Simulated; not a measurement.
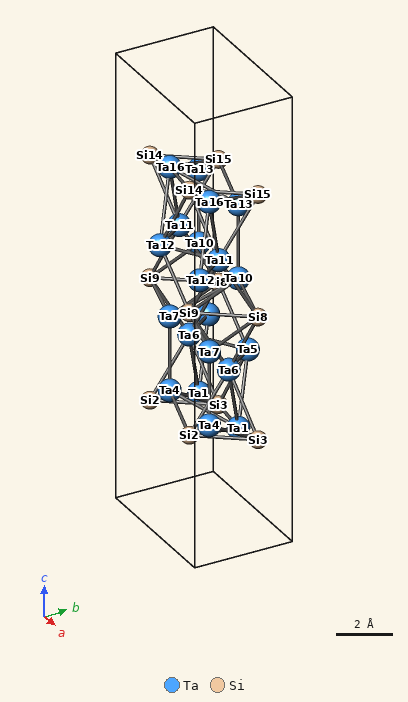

*The input geometry (ball-and-stick view of the 2 × 1 repeat of the cell, with the vacuum cut short, seen slightly off an axis; atoms are numbered from 1 in the order of the input). An atom can appear more than once, as a periodic image.*

**Run report: Ta5Si3, single-point calculation (part 1 of 2)**

Ta5Si3 (slab, 16 atoms in the cell), computed with DFT, PBE, plane waves, PAW, no spin polarisation.

The structure derives from a Materials Project entry. Figures and captions count atoms from 1; the log counts them from 0 in places.

Input
```yaml
crystal:
  lattice:
    - [5.0628545095, 0.0, 0.0]
    - [-2.5117325393, 4.3958725454, 0.0]
    - [0.0, 0.0, 25.276056769]
  atoms:
    - { symbol: Ta, position: [0.25, 0.75, 0.3110670998] }
    - { symbol: Si, position: [0.25, 0.25, 0.3194291473] }
    - { symbol: Si, position: [0.75, 0.75, 0.3194291473] }
    - { symbol: Ta, position: [0.75, 0.25, 0.3598218267] }
    - { symbol: Ta, position: [0.0859319371, 0.9140680629, 0.4116173949] }
    - { symbol: Ta, position: [0.4140680629, 0.5859319371, 0.4116173949] }
    - { symbol: Ta, position: [0.75, 0.25, 0.4686239296] }
    - { symbol: Si, position: [0.75, 0.75, 0.5000000004] }
    - { symbol: Si, position: [0.25, 0.25, 0.5000000004] }
    - { symbol: Ta, position: [0.25, 0.75, 0.5313760712] }
    - { symbol: Ta, position: [0.5859319333, 0.4140680667, 0.5883826024] }
    - { symbol: Ta, position: [0.9140680667, 0.0859319333, 0.5883826024] }
    - { symbol: Ta, position: [0.25, 0.75, 0.6401781693] }
    - { symbol: Si, position: [0.25, 0.25, 0.6805708582] }
    - { symbol: Si, position: [0.75, 0.75, 0.6805708582] }
    - { symbol: Ta, position: [0.75, 0.25, 0.6889328971] }
basis:
  ecutwfc: 420
  ecutrho_ratio: 6
kpoints:
  mp_grid: { grid: [8, 8, 1] }
hamiltonian:
  xc: pbe
scf:
  occupations: { method: tetrahedron }
  mixing: { algorithm: anderson, beta: 0.7 }
output:
  forces: true
  eigenvalues: true
efield:
  axis: 3
  dipole_correction: true
  ramp_width: 0.04
```

Launched with:
```bash
dft run input.yaml --threads 2 --pin off --max-ram 5120MiB --backend cpu --events-out ev --progress --plain --runs-dir out
```

Log
```
Warning: output.forces, output.stress, relax.cell or npt_langevin: where a Kohn–Sham band that disperses or a degenerate level is filled in part under the method tetrahedron, the forces or the stress that this run publishes need not agree with its energy (scf.occupations.method in the input reference, under Limitations); prefer a smearing scheme for the forces or the stress
band count auto-derived: 94 (N_el = 154.0; filled up to band 77; 93 by the electrons, moments and atoms)
Engine: dft, x86_64-unknown-linux-gnu
Pseudopotentials: kind: paw
Pseudopotential: Ta, paw, valence charge 13, recommended cutoff 420 eV (normal), Ta.paw
Pseudopotential: Si, paw, valence charge 4, recommended cutoff 420 eV (normal), Si.paw
Functional definition: PBE
  parameter kappa = 0.804
  parameter beta = 0.06672455060314922
  exchange = pbe_x(kappa = kappa, mu = beta*pi^2/3)
  correlation = pbe_c(beta = beta)
Crystal: 16 atoms, lattice volume = 562.535 Å³
Basis set: ecut = 420 eV, 11071 PW (Γ), exchange–correlation on 90×90×432 points (8 copies of the dense FFT grid, shifted against one another)
Bands: 94, of which v1, the nominal top of the filled ones, is band 77 counted from 1 (76 counted from 0)
Symmetry: 4 space group operations
k-points: 21 of 64
Non-local potential: Ta, projectors of the file, l = 0: 3, l = 1: 2, l = 2: 2, l = 3: 1
Non-local potential: Si, projectors of the file, l = 0: 2, l = 1: 2, l = 2: 2
PAW form: soft (Blöchl's): semilocal exchange-correlation on the pseudo side does not see the compensation charge
PAW one-centre angular grid: Ta, 590 points (default); XC on 64 Gauss nodes
PAW one-centre angular grid: Si, 110 points (default); XC on 64 Gauss nodes
Initial density: superposition of atomic densities (neutral atoms: chi_scale 0, normalization atom), corrected by the library's trained network
Initial wavefunctions: pseudopotential atomic-orbital guess
Functional: x = pbe(κ = 0.804, μ = 0.2195149727645171), c = pbe(β = 0.06672455060314922)
SCF iter   1: F=—  HF=-103140.435022 eV  |F-HF|=—  |Δ(HF+E_count)|=         —  Δρ=3.55e-3  dr2=1.13e-1  ethr=1.77e-3  p=-0.000 e·Å  D=-8.48e-9 V/Å  ΔV_dip=0.00 eV  dr2_dipole=3.56e-6  V_vac-E_F(+/−)=4.27/4.27 eV  ⟨swp⟩=9.0  Hψ=9215  notcnv=0  defer=98
efield: sawtooth ramp at fractional position 0.9800 (placed from the atoms, in the widest stretch of the axis that holds none; the zero of the levels goes with the place), width 0.0400; the density the first Hamiltonian is built on has a dipole p = -0.000 e·Å; the dipole correction subtracts the counter field D = -8.48e-9 V/Å, which shifts the + side's vacuum level by +0.00 eV against the − side's; the planar-averaged density in the ramp window peaks in size at 1.7e-5 e/Å³
preconditioner: auto → none  [metal: no gap  n_scr=94 (ndim 8)  ℏωp=13.5 eV  f_vac=0.481  sad-step TF]
SCF iter   2: F=—  HF=-103140.427317 eV  |F-HF|=—  |Δ(HF+E_count)|=   7.70e-3  Δρ=1.48e-3  dr2=4.95e-2  ethr=7.33e-5  p=-0.000 e·Å  D=-1.04e-7 V/Å  ΔV_dip=0.00 eV  dr2_dipole=5.64e-6  V_vac-E_F(+/−)=4.26/4.26 eV  ⟨swp⟩=3.6  Hψ=3384  notcnv=0  defer=211  κ⁻¹=1.0e0(r=1)
SCF iter   3: F=—  HF=-103140.693879 eV  |F-HF|=—  |Δ(HF+E_count)|=   2.67e-1  Δρ=7.49e-3  dr2=6.98e0  ethr=3.21e-5  p=-0.003 e·Å  D=-8.22e-4 V/Å  ΔV_dip=0.02 eV  dr2_dipole=7.57e-3  V_vac-E_F(+/−)=3.65/3.63 eV  ⟨swp⟩=5.7  Hψ=4780  notcnv=0  defer=206  κ⁻¹=3.5e-3(r=2)
SCF iter   4: F=—  HF=-103140.428727 eV  |F-HF|=—  |Δ(HF+E_count)|=   2.65e-1  Δρ=1.47e-3  dr2=2.45e-1  ethr=3.21e-5  p=0.006 e·Å  D=1.97e-3 V/Å  ΔV_dip=-0.05 eV  dr2_dipole=1.28e-1  V_vac-E_F(+/−)=3.95/4.00 eV  ⟨swp⟩=5.3  Hψ=4879  notcnv=0  defer=211  κ⁻¹=6.6e-3(r=3)
SCF iter   5: F=—  HF=-103140.509947 eV  |F-HF|=—  |Δ(HF+E_count)|=   8.12e-2  Δρ=4.76e-3  dr2=6.64e0  ethr=3.21e-5  p=-0.043 e·Å  D=-1.37e-2 V/Å  ΔV_dip=0.35 eV  dr2_dipole=4.24e0  V_vac-E_F(+/−)=4.14/3.79 eV  ⟨swp⟩=4.3  Hψ=3303  notcnv=0  defer=211  κ⁻¹=8.1e-4(r=4)
SCF iter   6: F=—  HF=-103140.424713 eV  |F-HF|=—  |Δ(HF+E_count)|=   8.52e-2  Δρ=8.76e-4  dr2=2.80e-2  ethr=3.21e-5  p=-0.001 e·Å  D=-1.69e-4 V/Å  ΔV_dip=0.00 eV  dr2_dipole=6.04e-5  V_vac-E_F(+/−)=4.03/4.03 eV  ⟨swp⟩=4.3  Hψ=3545  notcnv=0  defer=205  κ⁻¹=3.1e-3(r=5)
SCF iter   7: F=—  HF=-103140.423263 eV  |F-HF|=—  |Δ(HF+E_count)|=   1.45e-3  Δρ=5.13e-4  dr2=6.20e-3  ethr=1.82e-5  p=-0.000 e·Å  D=-9.03e-5 V/Å  ΔV_dip=0.00 eV  dr2_dipole=4.23e-4  V_vac-E_F(+/−)=4.00/3.99 eV  ⟨swp⟩=3.1  Hψ=2884  notcnv=0  defer=206  κ⁻¹=1.0e-3(r=6)
SCF iter   8: F=—  HF=-103140.422317 eV  |F-HF|=—  |Δ(HF+E_count)|=   9.46e-4  Δρ=1.61e-4  dr2=1.17e-3  ethr=4.03e-6  p=-0.001 e·Å  D=-2.19e-4 V/Å  ΔV_dip=0.01 eV  dr2_dipole=3.00e-4  V_vac-E_F(+/−)=3.98/3.98 eV  ⟨swp⟩=3.2  Hψ=2863  notcnv=0  defer=207  κ⁻¹=2.8e-4(r=7)
SCF iter   9: F=—  HF=-103140.422489 eV  |F-HF|=—  |Δ(HF+E_count)|=   1.72e-4  Δρ=2.65e-4  dr2=4.18e-3  ethr=7.60e-7  p=0.002 e·Å  D=6.33e-4 V/Å  ΔV_dip=-0.02 eV  dr2_dipole=3.73e-5  V_vac-E_F(+/−)=3.97/3.98 eV  ⟨swp⟩=3.6  Hψ=3025  notcnv=0  defer=207  κ⁻¹=1.6e-4(r=7)
SCF iter  10: F=—  HF=-103140.422240 eV  |F-HF|=—  |Δ(HF+E_count)|=   2.49e-4  Δρ=4.38e-5  dr2=5.22e-5  ethr=7.60e-7  p=-0.000 e·Å  D=-2.80e-5 V/Å  ΔV_dip=0.00 eV  dr2_dipole=1.63e-6  V_vac-E_F(+/−)=3.97/3.97 eV  ⟨swp⟩=3.1  Hψ=2699  notcnv=0  defer=207  κ⁻¹=1.7e-5(r=7)
SCF iter  11: F=—  HF=-103140.421994 eV  |F-HF|=—  |Δ(HF+E_count)|=   2.46e-4  Δρ=3.70e-5  dr2=2.72e-5  ethr=3.39e-8  p=0.000 e·Å  D=1.97e-5 V/Å  ΔV_dip=-0.00 eV  dr2_dipole=4.41e-7  V_vac-E_F(+/−)=3.98/3.98 eV  ⟨swp⟩=3.9  Hψ=3692  notcnv=0  defer=207  κ⁻¹=8.8e-6(r=7)
SCF iter  12: F=—  HF=-103140.421993 eV  |F-HF|=—  |Δ(HF+E_count)|=   8.75e-7  Δρ=2.08e-5  dr2=8.80e-6  ethr=1.77e-8  p=0.000 e·Å  D=1.06e-5 V/Å  ΔV_dip=-0.00 eV  dr2_dipole=7.94e-9  V_vac-E_F(+/−)=3.97/3.97 eV  ⟨swp⟩=3.4  Hψ=2774  notcnv=0  defer=207  κ⁻¹=2.9e-6(r=7)
SCF iter  13: F=—  HF=-103140.421992 eV  |F-HF|=—  |Δ(HF+E_count)|=   1.26e-6  Δρ=9.22e-6  dr2=6.10e-6  ethr=5.72e-9  p=-0.000 e·Å  D=-9.56e-6 V/Å  ΔV_dip=0.00 eV  dr2_dipole=7.90e-7  V_vac-E_F(+/−)=3.97/3.97 eV  ⟨swp⟩=3.4  Hψ=2784  notcnv=0  defer=207  κ⁻¹=1.9e-4(r=7)
SCF iter  14: F=—  HF=-103140.421986 eV  |F-HF|=—  |Δ(HF+E_count)|=   5.37e-6  Δρ=2.74e-5  dr2=2.15e-4  ethr=3.96e-9  p=-0.000 e·Å  D=-6.75e-5 V/Å  ΔV_dip=0.00 eV  dr2_dipole=1.33e-4  V_vac-E_F(+/−)=3.98/3.97 eV  ⟨swp⟩=3.7  Hψ=2592  notcnv=0  defer=207  κ⁻¹=2.8e-4(r=7)
SCF iter  15: F=—  HF=-103140.421993 eV  |F-HF|=—  |Δ(HF+E_count)|=   6.20e-6  Δρ=5.00e-6  dr2=1.55e-6  ethr=3.96e-9  p=0.000 e·Å  D=6.84e-6 V/Å  ΔV_dip=-0.00 eV  dr2_dipole=3.36e-7  V_vac-E_F(+/−)=3.97/3.97 eV  ⟨swp⟩=3.3  Hψ=2506  notcnv=0  defer=207  κ⁻¹=5.0e-4(r=7)
SCF iter  16: F=—  HF=-103140.421981 eV  |F-HF|=—  |Δ(HF+E_count)|=   1.19e-5  Δρ=8.85e-6  dr2=3.68e-6  ethr=1.00e-9  p=0.000 e·Å  D=6.66e-6 V/Å  ΔV_dip=-0.00 eV  dr2_dipole=8.66e-7  V_vac-E_F(+/−)=3.97/3.97 eV  ⟨swp⟩=3.7  Hψ=2955  notcnv=0  defer=207  κ⁻¹=1.7e-4(r=7)
SCF iter  17: F=—  HF=-103140.421990 eV  |F-HF|=—  |Δ(HF+E_count)|=   9.50e-6  Δρ=3.05e-6  dr2=2.82e-7  ethr=1.00e-9  p=0.000 e·Å  D=2.01e-6 V/Å  ΔV_dip=-0.00 eV  dr2_dipole=1.41e-9  V_vac-E_F(+/−)=3.97/3.97 eV  ⟨swp⟩=3.1  Hψ=2710  notcnv=0  defer=207  κ⁻¹=2.3e-3(r=7)
SCF iter  18: F=—  HF=-103140.421990 eV  |F-HF|=—  |Δ(HF+E_count)|=   2.56e-7  Δρ=3.25e-6  dr2=5.88e-7  ethr=1.83e-10  p=-0.000 e·Å  D=-6.79e-6 V/Å  ΔV_dip=0.00 eV  dr2_dipole=5.53e-9  V_vac-E_F(+/−)=3.97/3.97 eV  ⟨swp⟩=3.4  Hψ=2983  notcnv=0  defer=207  κ⁻¹=5.3e-4(r=7)
SCF iter  19: F=-103140.421990 eV  HF=-103140.421990 eV  |F-HF|=2.05e-8  |Δ(HF+E_count)|=   3.41e-7  Δρ=8.09e-7  dr2=2.17e-8  ethr=6.49e-11  p=0.000 e·Å  D=1.92e-6 V/Å  ΔV_dip=-0.00 eV  dr2_dipole=2.96e-9  V_vac-E_F(+/−)=3.97/3.97 eV  ⟨swp⟩=11.4  Hψ=9291  notcnv=0
SCF 1 converged in 19 iterations: F = -103140.421990 eV  dr2 = 2.17e-8
  greatest PAW one-centre occupation: 1.000 electrons in one spin orbital (limit 2), on the Ta atom at site 0 (counted from 0), in its partial waves of l = 0
```

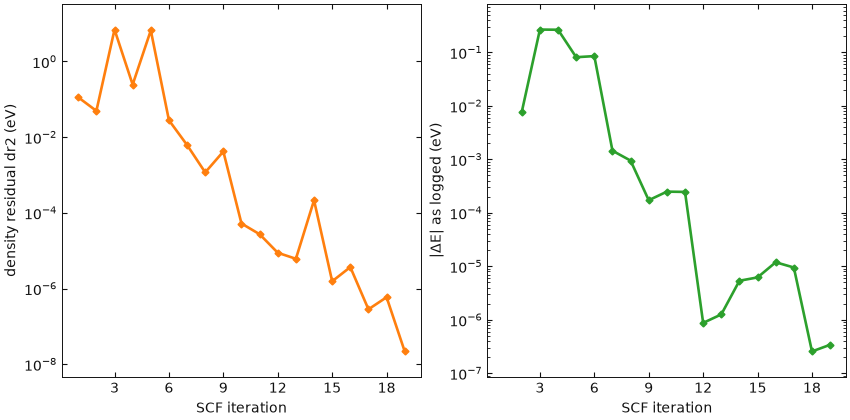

*Convergence of the self-consistent field: density residual dr2 and size of the energy change against the SCF iteration.*

The residual falls unevenly and jumps up by a factor of two or more 6 times on the way down.

Cost: the run behind this (16 atoms in its input) took 2.6 min of wall time on 2 threads of Intel Xeon at 2.5 GHz (Skylake/Cascade Lake), with a peak memory of 1.6 GiB. The host was shared with other jobs. The program was a development build.
